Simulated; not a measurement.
## Electronic structure of Si in real space

Input file:

```
crystal:
  lattice:
    - [0.0, 2.72185119, 2.72185119]
    - [2.72185119, 0.0, 2.72185119]
    - [2.72185119, 2.72185119, 0.0]
  atoms:
    - { symbol: Si, position: [0.75, 0.75, 0.75] }
    - { symbol: Si, position: [0.5, 0.5, 0.5] }
basis:
  ecutwfc: 420
kpoints:
  mp_grid: { grid: [8, 8, 8] }
hamiltonian:
  xc: lda
scf:
  occupations: { method: gaussian, width: 0.02 }
output:
  forces: true
  stress: true
  eigenvalues: true
  write_density: true
  write_potential: true
  elf: true
  volumetric_format: npy
relax:
  adjacent_minimum: "off"
  f_tol: 0.005
  max_steps: 80
  cell: { stress_tol: 0.05 }
```

Command:

```sh
dft run input.yaml --threads 8 --pin off --max-ram 20480MiB --backend cpu --events-out ev --progress --plain --runs-dir out
```

Below, planes, directions and counts refer to the conventional cell (a = 5.40 Å, b = 5.40 Å, c = 5.40 Å, α = 90.00°, β = 90.00°, γ = 90.00°).

The fields are those of the relaxed geometry.

Space group Fd-3m; a structure from a database of computed crystals, not necessarily the ambient phase.

Method: DFT LDA, scalar-relativistic, plane waves, PAW.

In a PAW calculation such maps are meaningful between the atoms, not at the nuclei.

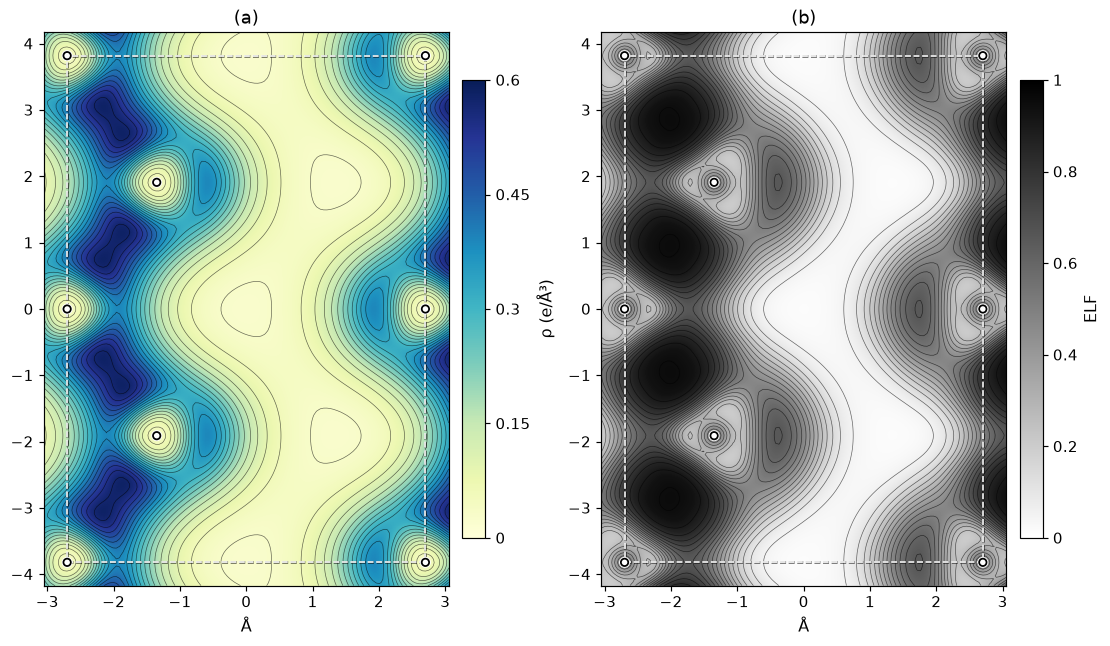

Figure 1. (a) valence pseudo-density; (b) electron localisation function on the (110) plane of the conventional cell. Circles mark the nuclei in the plane (Si).

> What does the map show?

- The plane passes through Si nuclei.
- Si–Si (2.34 Å): ρ is about 0.57 e/Å³ halfway; the ELF peaks at about 0.95 between the atoms; a covalent bond.
- Between the atoms the lowest density in this plane is 0.02 e/Å³.

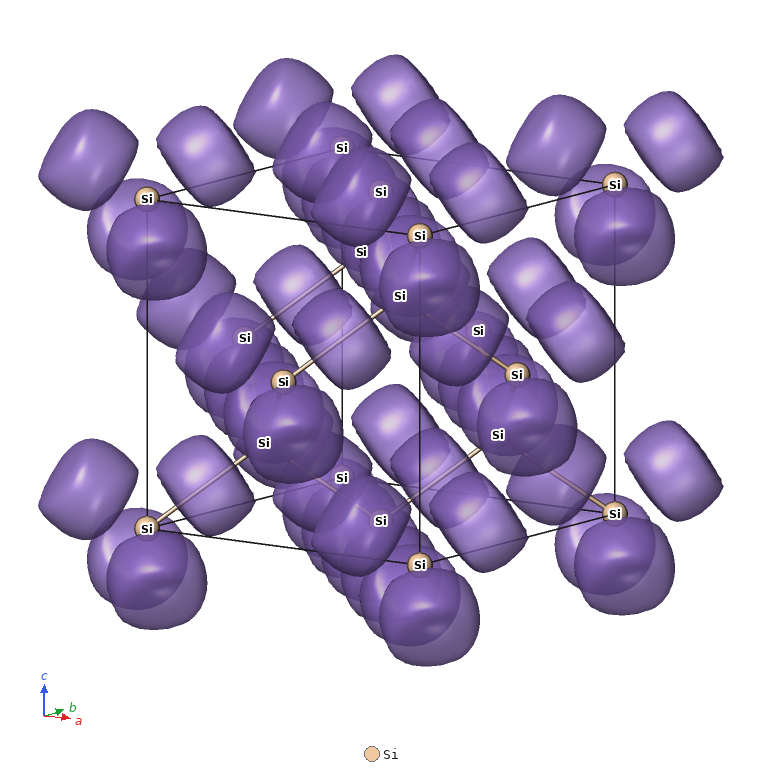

Figure 2. Isosurface of the electron localisation function at 0.7 (purple), seen at an oblique angle. Only the valence region is drawn (cores and ρ < 0.01 e/Å³ removed). Sticks mark near contacts.

> Identify the bonds, lone pairs and shells in this picture.

At this value the surface marks out 16 regions between bonded Si–Si atoms (shared pairs), counted in one cell of 8 atoms. Regions shared between cells count once.

> Does the calculation make it a metal, or give it a gap?

It is gapped, with a Kohn–Sham gap of 0.49 eV on the k-point mesh (the band edges may lie off the mesh, which would make the gap smaller).

Time and hardware: the LDA cell relaxation behind this (2 atoms in its input) took 4 s of wall time on 8 threads of Intel Xeon at 2.5 GHz (Skylake/Cascade Lake), with a peak memory of 0.33 GiB. The host was shared with other jobs. The program was a development build.
